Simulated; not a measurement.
# CH₃AlF₂Se: a short trajectory

What does CH₃AlF₂Se do in its first 10 fs with a Nosé-Hoover thermostat, with the temperature set to 1500 K?

Computed with an electronic-structure code, Gaussian basis. Level: BLYP/def2-SVP.

## Step 1: The relaxed structure

The structure was relaxed beforehand with PBE0-D4 in a triple-zeta def2 set.

8 atoms, charge 0, spin multiplicity 1.

Atoms are counted from 1 here; the program's logs count them from 0.

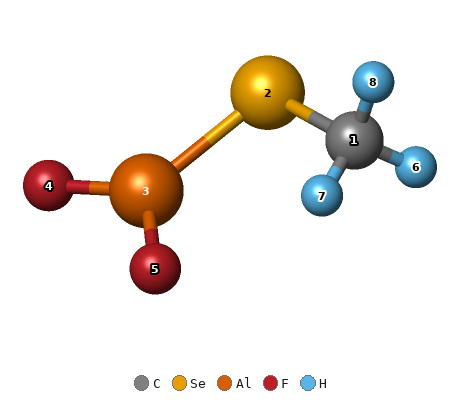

The geometry (carbon grey, selenium amber, aluminium orange, fluorine red, hydrogen blue); atoms are numbered from 1 in the order of the file.

Coordinates:

```
C    -0.6151   -0.2341    1.2727
Se    0.5768   -1.3179    0.1390
Al    0.8157    0.1772   -1.5594
F     1.7350   -0.1648   -2.8713
F     0.0604    1.6341   -1.4851
H    -1.5522   -0.7745    1.3812
H    -0.7962    0.7405    0.8273
H    -0.1322   -0.1176    2.2398
```

## Step 2: The run

in.yaml reads:

```yaml
crystal:
  periodic: [false, false, false]
  atoms:
    - {symbol: C, position_ang: [-0.615135, -0.234093, 1.272742]}
    - {symbol: Se, position_ang: [0.576783, -1.317875, 0.139014]}
    - {symbol: Al, position_ang: [0.815669, 0.177192, -1.559435]}
    - {symbol: F, position_ang: [1.734989, -0.164787, -2.871255]}
    - {symbol: F, position_ang: [0.060399, 1.634122, -1.485149]}
    - {symbol: H, position_ang: [-1.552232, -0.774521, 1.381212]}
    - {symbol: H, position_ang: [-0.796193, 0.740520, 0.827327]}
    - {symbol: H, position_ang: [-0.132182, -0.117559, 2.239843]}
basis:
  gaussian: {orbitals: def2-SVP}
hamiltonian: {xc: {name: BLYP}}
md: {timestep: 0.5 fs, n_steps: 20, ensemble: nvt_nose_hoover, temperature: 1500, initial_velocities: maxwell_boltzmann, seed: 759}
```

Command:

```console
$ dft run in.yaml --threads 4 --pin off --events-out ev --progress --plain --max-ram 10444MiB
```

The log of the run:

```text
Functional definition: BLYP
  name "BLYP"
  cite "Becke, Phys. Rev. A 38, 3098 (1988) doi:10.1103/PhysRevA.38.3098"
  cite "Lee, Yang & Parr, Phys. Rev. B 37, 785 (1988) doi:10.1103/PhysRevB.37.785"
  parameter beta = 0.0042
  parameter a = 0.04918
  parameter b = 0.132
  parameter c = 0.2533
  parameter d = 0.349
  exchange = b88_x(beta = beta)
  correlation = lyp_c(a = a, b = b, c = c, d = d)
1167 factors; their error is unknown
mean field evaluation 1: about -78445.6502 eV, gradient 7.3e1 eV
mean field evaluation 2: about -78411.9280 eV, gradient 1.5e2 eV
mean field evaluation 4: about -78455.8453 eV, gradient 1.0e1 eV
mean field evaluation 8: about -78456.1030 eV, gradient 1.7e-1 eV
mean field evaluation 16: about -78455.9650 eV, gradient 1.8e-4 eV
mean field -78455.96500227 eV, -2883.2035344705 hartree, gradient 4.2e-5 eV, S^2 0.000000; 0 other end points of the search recorded, 0 dependent functions left out
the calculation of the forces begins
reference -78455.96533317 eV, -2883.2035466307 hartree; 37, 37 occupied and 70, 70 virtual orbitals, 1167 factors
md step     0: t =     0.00 fs  T =  1500.0 K  F+E_penalty+E_count = -78455.96500227 eV  E_kin = 1.163340 eV  conserved = -78454.80166228 eV  (27 SCF iters)
these checks for a lower state are left out or cut short: starts, cluster_reference, orbital_swaps, neighbouring_geometries, increment
1167 factors; their error is unknown
mean field -78455.93472787 eV, -2883.2024219067 hartree, gradient 1.2e-5 eV, S^2 0.000000; 0 other end points of the search recorded, 0 dependent functions left out
the calculation of the forces begins
reference -78455.93505903 eV, -2883.2024340767 hartree; 37, 37 occupied and 70, 70 virtual orbitals, 1167 factors
md step     1: t =     0.50 fs  T =  1462.1 K  F+E_penalty+E_count = -78455.93472787 eV  E_kin = 1.133960 eV  conserved = -78454.80076803 eV  (30 SCF iters)
these checks for a lower state are left out or cut short: starts, cluster_reference, orbital_swaps, neighbouring_geometries, increment
1167 factors; their error is unknown
mean field evaluation 32: about -78455.8744 eV, gradient 1.3e-5 eV
mean field -78455.87444575 eV, -2883.2002065795 hartree, gradient 1.3e-5 eV, S^2 0.000000; 0 other end points of the search recorded, 0 dependent functions left out
the calculation of the forces begins
reference -78455.87477712 eV, -2883.2002187572 hartree; 37, 37 occupied and 70, 70 virtual orbitals, 1167 factors
md step     2: t =     1.00 fs  T =  1386.5 K  F+E_penalty+E_count = -78455.87444575 eV  E_kin = 1.075287 eV  conserved = -78454.79916037 eV  (30 SCF iters)
these checks for a lower state are left out or cut short: starts, cluster_reference, orbital_swaps, neighbouring_geometries, increment
1167 factors; their error is unknown
mean field -78455.80892539 eV, -2883.1977987508 hartree, gradient 1.3e-5 eV, S^2 0.000000; 0 other end points of the search recorded, 0 dependent functions left out
the calculation of the forces begins
reference -78455.80925693 eV, -2883.1978109347 hartree; 37, 37 occupied and 70, 70 virtual orbitals, 1167 factors
md step     3: t =     1.50 fs  T =  1304.1 K  F+E_penalty+E_count = -78455.80892539 eV  E_kin = 1.011391 eV  conserved = -78454.79754176 eV  (30 SCF iters)
these checks for a lower state are left out or cut short: starts, cluster_reference, orbital_swaps, neighbouring_geometries, increment
1167 factors; their error is unknown
mean field -78455.76260874 eV, -2883.1960966454 hartree, gradient 1.4e-5 eV, S^2 0.000000; 0 other end points of the search recorded, 0 dependent functions left out
the calculation of the forces begins
reference -78455.76294043 eV, -2883.1961088348 hartree; 37, 37 occupied and 70, 70 virtual orbitals, 1167 factors
md step     4: t =     2.00 fs  T =  1245.3 K  F+E_penalty+E_count = -78455.76260874 eV  E_kin = 0.965829 eV  conserved = -78454.79679847 eV  (29 SCF iters)
these checks for a lower state are left out or cut short: starts, cluster_reference, orbital_swaps, neighbouring_geometries, increment
1167 factors; their error is unknown
mean field -78455.74668566 eV, -2883.1955114828 hartree, gradient 1.4e-5 eV, S^2 0.000000; 0 other end points of the search recorded, 0 dependent functions left out
the calculation of the forces begins
reference -78455.74701749 eV, -2883.1955236773 hartree; 37, 37 occupied and 70, 70 virtual orbitals, 1167 factors
md step     5: t =     2.50 fs  T =  1224.2 K  F+E_penalty+E_count = -78455.74668566 eV  E_kin = 0.949404 eV  conserved = -78454.79731970 eV  (31 SCF iters)
these checks for a lower state are left out or cut short: starts, cluster_reference, orbital_swaps, neighbouring_geometries, increment
1167 factors; their error is unknown
mean field -78455.75344296 eV, -2883.1957598090 hartree, gradient 1.5e-5 eV, S^2 0.000000; 0 other end points of the search recorded, 0 dependent functions left out
the calculation of the forces begins
reference -78455.75377490 eV, -2883.1957720077 hartree; 37, 37 occupied and 70, 70 virtual orbitals, 1167 factors
md step     6: t =     3.00 fs  T =  1231.2 K  F+E_penalty+E_count = -78455.75344296 eV  E_kin = 0.954848 eV  conserved = -78454.79866136 eV  (31 SCF iters)
these checks for a lower state are left out or cut short: starts, cluster_reference, orbital_swaps, neighbouring_geometries, increment
1167 factors; their error is unknown
mean field evaluation 64: about -78455.7625 eV, gradient 2.6e-5 eV
mean field -78455.76254151 eV, -2883.1960941747 hartree, gradient 1.6e-5 eV, S^2 0.000000; 0 other end points of the search recorded, 0 dependent functions left out
the calculation of the forces begins
reference -78455.76287349 eV, -2883.1961063748 hartree; 37, 37 occupied and 70, 70 virtual orbitals, 1167 factors
md step     7: t =     3.50 fs  T =  1241.3 K  F+E_penalty+E_count = -78455.76254151 eV  E_kin = 0.962690 eV  conserved = -78454.79995472 eV  (30 SCF iters)
these checks for a lower state are left out or cut short: starts, cluster_reference, orbital_swaps, neighbouring_geometries, increment
1167 factors; their error is unknown
mean field -78455.75366279 eV, -2883.1957678877 hartree, gradient 1.7e-5 eV, S^2 0.000000; 0 other end points of the search recorded, 0 dependent functions left out
the calculation of the forces begins
reference -78455.75399471 eV, -2883.1957800854 hartree; 37, 37 occupied and 70, 70 virtual orbitals, 1167 factors
md step     8: t =     4.00 fs  T =  1229.1 K  F+E_penalty+E_count = -78455.75366279 eV  E_kin = 0.953237 eV  conserved = -78454.80057360 eV  (31 SCF iters)
these checks for a lower state are left out or cut short: starts, cluster_reference, orbital_swaps, neighbouring_geometries, increment
1167 factors; their error is unknown
mean field -78455.71612739 eV, -2883.1943884871 hartree, gradient 1.7e-5 eV, S^2 0.000000; 0 other end points of the search recorded, 0 dependent functions left out
the calculation of the forces begins
reference -78455.71645914 eV, -2883.1944006788 hartree; 37, 37 occupied and 70, 70 virtual orbitals, 1167 factors
md step     9: t =     4.50 fs  T =  1181.0 K  F+E_penalty+E_count = -78455.71612739 eV  E_kin = 0.915922 eV  conserved = -78454.80040543 eV  (31 SCF iters)
these checks for a lower state are left out or cut short: starts, cluster_reference, orbital_swaps, neighbouring_geometries, increment
1167 factors; their error is unknown
mean field -78455.65117118 eV, -2883.1920013906 hartree, gradient 1.8e-5 eV, S^2 0.000000; 0 other end points of the search recorded, 0 dependent functions left out
the calculation of the forces begins
reference -78455.65150274 eV, -2883.1920135750 hartree; 37, 37 occupied and 70, 70 virtual orbitals, 1167 factors
md step    10: t =     5.00 fs  T =  1098.2 K  F+E_penalty+E_count = -78455.65117118 eV  E_kin = 0.851737 eV  conserved = -78454.79969293 eV  (31 SCF iters)
these checks for a lower state are left out or cut short: starts, cluster_reference, orbital_swaps, neighbouring_geometries, increment
1167 factors; their error is unknown
mean field -78455.56874488 eV, -2883.1889722798 hartree, gradient 1.8e-5 eV, S^2 0.000000; 0 other end points of the search recorded, 0 dependent functions left out
the calculation of the forces begins
reference -78455.56907626 eV, -2883.1889844578 hartree; 37, 37 occupied and 70, 70 virtual orbitals, 1167 factors
md step    11: t =     5.50 fs  T =   993.2 K  F+E_penalty+E_count = -78455.56874488 eV  E_kin = 0.770303 eV  conserved = -78454.79876595 eV  (31 SCF iters)
these checks for a lower state are left out or cut short: starts, cluster_reference, orbital_swaps, neighbouring_geometries, increment
1167 factors; their error is unknown
mean field evaluation 96: about -78455.6240 eV, gradient 9.8e-1 eV
mean field -78455.48263206 eV, -2883.1858076921 hartree, gradient 2.0e-5 eV, S^2 0.000000; 0 other end points of the search recorded, 0 dependent functions left out
the calculation of the forces begins
reference -78455.48296334 eV, -2883.1858198665 hartree; 37, 37 occupied and 70, 70 virtual orbitals, 1167 factors
md step    12: t =     6.00 fs  T =   883.4 K  F+E_penalty+E_count = -78455.48263206 eV  E_kin = 0.685143 eV  conserved = -78454.79788378 eV  (30 SCF iters)
these checks for a lower state are left out or cut short: starts, cluster_reference, orbital_swaps, neighbouring_geometries, increment
1167 factors; their error is unknown
mean field -78455.40636578 eV, -2883.1830049579 hartree, gradient 2.1e-5 eV, S^2 0.000000; 0 other end points of the search recorded, 0 dependent functions left out
the calculation of the forces begins
reference -78455.40669706 eV, -2883.1830171324 hartree; 37, 37 occupied and 70, 70 virtual orbitals, 1167 factors
md step    13: t =     6.50 fs  T =   786.1 K  F+E_penalty+E_count = -78455.40636578 eV  E_kin = 0.609638 eV  conserved = -78454.79719907 eV  (31 SCF iters)
these checks for a lower state are left out or cut short: starts, cluster_reference, orbital_swaps, neighbouring_geometries, increment
1167 factors; their error is unknown
mean field -78455.35066567 eV, -2883.1809580169 hartree, gradient 2.2e-5 eV, S^2 0.000000; 0 other end points of the search recorded, 0 dependent functions left out
the calculation of the forces begins
reference -78455.35099707 eV, -2883.1809701956 hartree; 37, 37 occupied and 70, 70 virtual orbitals, 1167 factors
md step    14: t =     7.00 fs  T =   714.9 K  F+E_penalty+E_count = -78455.35066567 eV  E_kin = 0.554437 eV  conserved = -78454.79678164 eV  (31 SCF iters)
these checks for a lower state are left out or cut short: starts, cluster_reference, orbital_swaps, neighbouring_geometries, increment
1167 factors; their error is unknown
mean field -78455.32215228 eV, -2883.1799101689 hartree, gradient 2.2e-5 eV, S^2 0.000000; 0 other end points of the search recorded, 0 dependent functions left out
the calculation of the forces begins
reference -78455.32248392 eV, -2883.1799223565 hartree; 37, 37 occupied and 70, 70 virtual orbitals, 1167 factors
md step    15: t =     7.50 fs  T =   678.4 K  F+E_penalty+E_count = -78455.32215228 eV  E_kin = 0.526142 eV  conserved = -78454.79665422 eV  (30 SCF iters)
these checks for a lower state are left out or cut short: starts, cluster_reference, orbital_swaps, neighbouring_geometries, increment
1167 factors; their error is unknown
mean field evaluation 128: about -78455.3229 eV, gradient 6.0e-4 eV
mean field -78455.32285484 eV, -2883.1799359877 hartree, gradient 2.2e-5 eV, S^2 0.000000; 0 other end points of the search recorded, 0 dependent functions left out
the calculation of the forces begins
reference -78455.32318686 eV, -2883.1799481892 hartree; 37, 37 occupied and 70, 70 virtual orbitals, 1167 factors
md step    16: t =     8.00 fs  T =   679.2 K  F+E_penalty+E_count = -78455.32285484 eV  E_kin = 0.526784 eV  conserved = -78454.79681759 eV  (31 SCF iters)
these checks for a lower state are left out or cut short: starts, cluster_reference, orbital_swaps, neighbouring_geometries, increment
1167 factors; their error is unknown
mean field -78455.35014805 eV, -2883.1809389944 hartree, gradient 2.2e-5 eV, S^2 0.000000; 0 other end points of the search recorded, 0 dependent functions left out
the calculation of the forces begins
reference -78455.35048059 eV, -2883.1809512151 hartree; 37, 37 occupied and 70, 70 virtual orbitals, 1167 factors
1167 factors; their error is unknown
mean field -78455.35014805 eV, -2883.1809389944 hartree, gradient 2.2e-5 eV, S^2 0.000000; 1 other end points of the search recorded, 0 dependent functions left out
the calculation of the forces begins
reference -78455.35048059 eV, -2883.1809512151 hartree; 37, 37 occupied and 70, 70 virtual orbitals, 1167 factors
md step    17: t =     8.50 fs  T =   714.0 K  F+E_penalty+E_count = -78455.35014805 eV  E_kin = 0.553755 eV  conserved = -78454.79725917 eV  (30 SCF iters)
these checks for a lower state are left out or cut short: starts, cluster_reference, orbital_swaps, neighbouring_geometries, increment
1167 factors; their error is unknown
mean field evaluation 160: about -78455.5420 eV, gradient 2.2e-3 eV
mean field -78455.39698134 eV, -2883.1826600861 hartree, gradient 2.2e-5 eV, S^2 0.000000; 0 other end points of the search recorded, 0 dependent functions left out
the calculation of the forces begins
reference -78455.39731455 eV, -2883.1826723313 hartree; 37, 37 occupied and 70, 70 virtual orbitals, 1167 factors
md step    18: t =     9.00 fs  T =   773.7 K  F+E_penalty+E_count = -78455.39698134 eV  E_kin = 0.600045 eV  conserved = -78454.79794676 eV  (31 SCF iters)
these checks for a lower state are left out or cut short: starts, cluster_reference, orbital_swaps, neighbouring_geometries, increment
1167 factors; their error is unknown
mean field -78455.45249507 eV, -2883.1847001781 hartree, gradient 2.2e-5 eV, S^2 0.000000; 0 other end points of the search recorded, 0 dependent functions left out
the calculation of the forces begins
reference -78455.45282906 eV, -2883.1847124520 hartree; 37, 37 occupied and 70, 70 virtual orbitals, 1167 factors
md step    19: t =     9.50 fs  T =   844.4 K  F+E_penalty+E_count = -78455.45249507 eV  E_kin = 0.654869 eV  conserved = -78454.79880739 eV  (31 SCF iters)
these checks for a lower state are left out or cut short: starts, cluster_reference, orbital_swaps, neighbouring_geometries, increment
1167 factors; their error is unknown
mean field -78455.50332297 eV, -2883.1865680691 hartree, gradient 2.3e-5 eV, S^2 0.000000; 0 other end points of the search recorded, 0 dependent functions left out
the calculation of the forces begins
reference -78455.50365779 eV, -2883.1865803735 hartree; 37, 37 occupied and 70, 70 virtual orbitals, 1167 factors
1167 factors; their error is unknown
mean field evaluation 192: about -78455.5033 eV, gradient 1.3e-1 eV
mean field -78455.50332297 eV, -2883.1865680691 hartree, gradient 2.3e-5 eV, S^2 0.000000; 1 other end points of the search recorded, 0 dependent functions left out
the calculation of the forces begins
reference -78455.50365779 eV, -2883.1865803735 hartree; 37, 37 occupied and 70, 70 virtual orbitals, 1167 factors
md step    20: t =    10.00 fs  T =   909.0 K  F+E_penalty+E_count = -78455.50332297 eV  E_kin = 0.705006 eV  conserved = -78454.79969878 eV  (29 SCF iters)
Total energy: -78455.50365779 eV, -2883.1865803735 hartree
Atom 0 at    -0.722955    -0.227970     1.321124 Å, force    -0.864810     0.160880     1.105116 eV/Å
Atom 1 at     0.595498    -1.323095     0.135282 Å, force    -0.548113     0.139215     1.389912 eV/Å
Atom 2 at     0.840742     0.199895    -1.487655 Å, force     1.101348     0.323953    -3.271880 eV/Å
Atom 3 at     1.745775    -0.239387    -3.010621 Å, force    -1.435363     0.769814     2.586384 eV/Å
Atom 4 at     0.040138     1.693563    -1.479343 Å, force     0.352034    -0.466599     0.027873 eV/Å
Atom 5 at    -1.682188    -0.793952     1.286849 Å, force     0.280199    -0.059636    -0.149785 eV/Å
Atom 6 at    -1.003423     0.821864     1.034768 Å, force     0.673391    -0.503035    -0.451317 eV/Å
Atom 7 at    -0.469052    -0.165514     2.438577 Å, force     0.441315    -0.364592    -1.236303 eV/Å
Dipole moment:    -0.229997    -0.068391     0.574512 e Å
```

It took 21 s on 4 threads of AMD EPYC 7B13, shared host.

## Step 3: The trajectory

Step by step, with energies from the first frame:

| time (fs) | T (K) | potential (meV) | conserved (meV) | Al3–F4 (Å) |
| --- | --- | --- | --- | --- |
| 0.0 | 1500 | 0.0 | 0.00 | 1.638 |
| 0.5 | 1462 | 30.3 | 0.89 | 1.650 |
| 1.0 | 1386 | 90.6 | 2.50 | 1.661 |
| 1.5 | 1304 | 156.1 | 4.12 | 1.673 |
| 2.0 | 1245 | 202.4 | 4.86 | 1.685 |
| 2.5 | 1224 | 218.3 | 4.34 | 1.697 |
| 3.0 | 1231 | 211.6 | 3.00 | 1.708 |
| 3.5 | 1241 | 202.5 | 1.71 | 1.720 |
| 4.0 | 1229 | 211.3 | 1.09 | 1.731 |
| 4.5 | 1181 | 248.9 | 1.26 | 1.741 |
| 5.0 | 1098 | 313.8 | 1.97 | 1.751 |
| 5.5 | 993 | 396.3 | 2.90 | 1.761 |
| 6.0 | 883 | 482.4 | 3.78 | 1.771 |
| 6.5 | 786 | 558.6 | 4.46 | 1.779 |
| 7.0 | 715 | 614.3 | 4.88 | 1.788 |
| 7.5 | 678 | 642.9 | 5.01 | 1.795 |
| 8.0 | 679 | 642.1 | 4.84 | 1.803 |
| 8.5 | 714 | 614.9 | 4.40 | 1.809 |
| 9.0 | 774 | 568.0 | 3.71 | 1.815 |
| 9.5 | 844 | 512.5 | 2.85 | 1.821 |
| 10.0 | 909 | 461.7 | 1.96 | 1.825 |

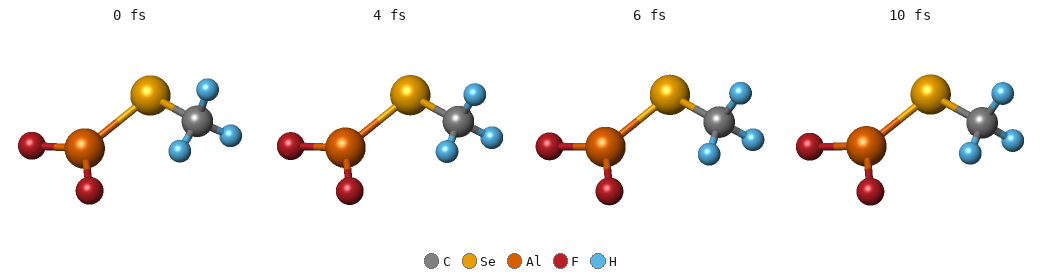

Four frames; sticks are those of the first frame.

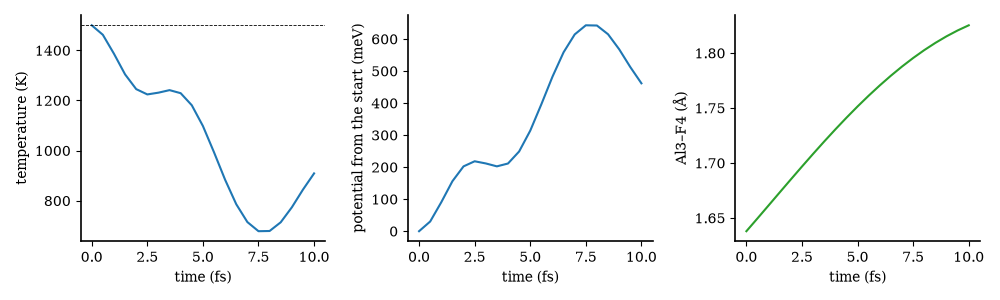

Temperature (the set value dashed), potential energy and the bond that swings most.

Positions (Å) and forces (eV/Å) at 10.0 fs:

```xyz
8

C    -0.723   -0.228    1.321   -0.865    0.161    1.105
Se    0.595   -1.323    0.135   -0.548    0.139    1.390
Al    0.841    0.200   -1.488    1.101    0.324   -3.272
F     1.746   -0.239   -3.011   -1.435    0.770    2.586
F     0.040    1.694   -1.479    0.352   -0.467    0.028
H    -1.682   -0.794    1.287    0.280   -0.060   -0.150
H    -1.003    0.822    1.035    0.673   -0.503   -0.451
H    -0.469   -0.166    2.439    0.441   -0.365   -1.236
```

## Step 4: What came out

```
                              quantity                           value
                                length              20 steps of 0.5 fs
     temperature, first and last frame                     1500, 909 K
              temperature, second half  mean 825 K, from 678 to 1098 K
                swing of the potential                         643 meV
largest change of the conserved energy                        5.01 meV
                       range of Al3–F4                1.638 to 1.825 Å
```

What this shows: From 1500 K at the start the temperature swings between 678 and 1500 K: with 8 atoms it has no steady value yet; starting near a minimum, about half of the kinetic energy flows into the potential. The conserved energy moves by 5.01 meV, 0.8 % of the potential's swing, so the step is short enough for this stretch. Al3–F4 swings as far as any bond, by 0.19 Å; no bond breaks. A run of 10 fs gives no averages.
